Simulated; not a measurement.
# ZrH2+ (doublet): trial inputs and their diagnosis

3 inputs are run for ZrH2+ (doublet) as typed; the log has to tell whether the result can be used and what must change.

The runs use an electronic-structure code, Gaussian basis; the settings change from run to run.

29 further runs of the same task are left out: 9 for a known fault of the program, 9 that didn't finish, 11 set aside as unsound or not needed. Runs told in other sessions of the task aren't counted.

**1. What is computed**

The geometry is a PBE0/def2-TZVP stationary point (not a proven minimum) of the parent state, kept for this charge and spin. No spin-orbit coupling is included. Elements past krypton take def2 core potentials.

3 atoms, charge 1, spin multiplicity 2.

Atoms are counted from 1 here; the program's logs count them from 0.

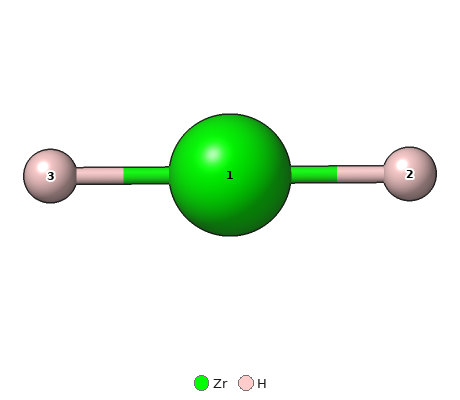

The geometry (zirconium green, hydrogen pink); atoms are numbered from 1 in the order of the file.

**2. Attempt 1**

Contents of in.yaml:

```yaml
crystal:
  periodic: [false, false, false]
  atoms:
    - {symbol: Zr, position_ang: [0.000000, 0.000000, 0.000000]}
    - {symbol: H, position_ang: [0.000000, 0.000000, -1.963300]}
    - {symbol: H, position_ang: [0.000000, 0.000000, 1.963300]}
basis:
  gaussian: {orbitals: def2-SVPD}
total_charge: 1
magnetization: {spin_polarized: false, initial_magnetization: 1}
correlation: {method: sc_nevpt2, electrons: valence}
output: {forces: true}
```

Run with:

```bash
$ dft run in.yaml --threads 1 --pin off --events-out ev --progress --plain --max-ram 2393MiB
```

Log:

```text
Error: this correlation method needs an active space: name one as the reference
```

Wall time 0.03 s (1 thread of Arm Neoverse V1, shared host).

Diagnosis: The run was refused. This method needs an active space and has none. Cure: add an active_space block.

**3. Attempt 2**

Contents of in.yaml:

```yaml
crystal:
  periodic: [false, false, false]
  atoms:
    - {symbol: Zr, position_ang: [0.000000, 0.000000, 0.000000]}
    - {symbol: H, position_ang: [0.000000, 0.000000, -1.963300]}
    - {symbol: H, position_ang: [0.000000, 0.000000, 1.963300]}
basis:
  gaussian: {orbitals: def2-SVP}
total_charge: 1
magnetization: {spin_polarized: false, initial_magnetization: 1}
correlation: {method: fic_mrcisd_q, electrons: all, active_space: {window: {electrons: 3, orbitals: 3}, states: [{multiplicity: 2, weights: [-1, 1]}]}}
```

Same command.

Log:

```text
Error: set 0 asks for 2 states and needs as many positive weights; it has [-1.0, 1.0]
```

Run time: 0.03 s. Hardware: 1 thread of Arm Neoverse V1, shared host.

Diagnosis: The run was refused. The list of states asked for (weights, spin or count) can't be met. Cure: mend what the message names.

**4. Attempt 3**

Contents of in.yaml:

```yaml
crystal:
  periodic: [false, false, false]
  atoms:
    - {symbol: Zr, position_ang: [0.000000, 0.000000, 0.000000]}
    - {symbol: H, position_ang: [0.000000, 0.000000, -1.963300]}
    - {symbol: H, position_ang: [0.000000, 0.000000, 1.963300]}
basis:
  gaussian: {orbitals: def2-TZVPP}
total_charge: 1
magnetization: {spin_polarized: false, initial_magnetization: 1}
correlation: {method: fci, electrons: all}
```

Same command.

Log:

```text
Functional definition: HF
  name "HF"
  cite "Fock, Z. Phys. 61, 126 (1930) doi:10.1007/BF01340294"
  parent pbe
  exchange = exact_x
  correlation = 0
1055 factors; integrals over basis functions are off by at most 1.9e-7 eV
mean field evaluation 1: about -1285.3235 eV, gradient 1.6e1 eV
mean field evaluation 2: about -1285.3219 eV, gradient 1.6e1 eV
mean field evaluation 4: about -1286.8930 eV, gradient 8.6e-1 eV
mean field evaluation 8: about -1286.8998 eV, gradient 7.4e-3 eV
mean field evaluation 16: about -1287.1371 eV, gradient 2.0e0 eV
mean field evaluation 32: about -1287.9425 eV, gradient 8.3e-5 eV
mean field evaluation 64: about -1287.1675 eV, gradient 8.4e-1 eV
mean field evaluation 96: about -1287.0931 eV, gradient 7.1e-5 eV
mean field -1287.94254508 eV, -47.3310155327 hartree, gradient 1.6e-6 eV, S^2 0.750000; 12 other end points of the search recorded, 0 dependent functions left out
mean field evaluation 128: about -1286.9094 eV, gradient 1.4e0 eV
mean field evaluation 160: about -1288.0079 eV, gradient 3.3e-1 eV
mean field evaluation 192: about -1287.1895 eV, gradient 3.2e-3 eV
mean field evaluation 224: about -1286.2660 eV, gradient 1.4e0 eV
mean field evaluation 256: about -1286.7701 eV, gradient 1.1e-3 eV
reference -1287.94254508 eV, -47.3310155327 hartree; 7, 6 occupied and 77, 78 virtual orbitals, 1055 factors
Error: with its determinants' occupation strings, the run needs 647.41 GiB of memory, and 2.33 GiB are given
refused for memory
```

It took 7.5 s on 1 thread of Arm Neoverse V1, shared host; peak memory 0.28 GiB.

**Diagnosis.** The run was refused for memory. The method is too large for the memory allowed. To mend it, freeze cores, shrink the basis or take a lower level.

**5. How the runs ended**

```csv
attempt,level,ended,cause,time
1,'sc_nevpt2'/def2-SVPD,refused,this method needs an active space and has none,0.03 s
2,"MRCISD+Q(3,3)/def2-SVP",refused,"the list of states asked for (weights, spin or count) can't be met",0.03 s
3,FCI/def2-TZVPP,out of memory,the method is too large for the memory allowed,7.5 s
```

2 refused, 1 out of memory.
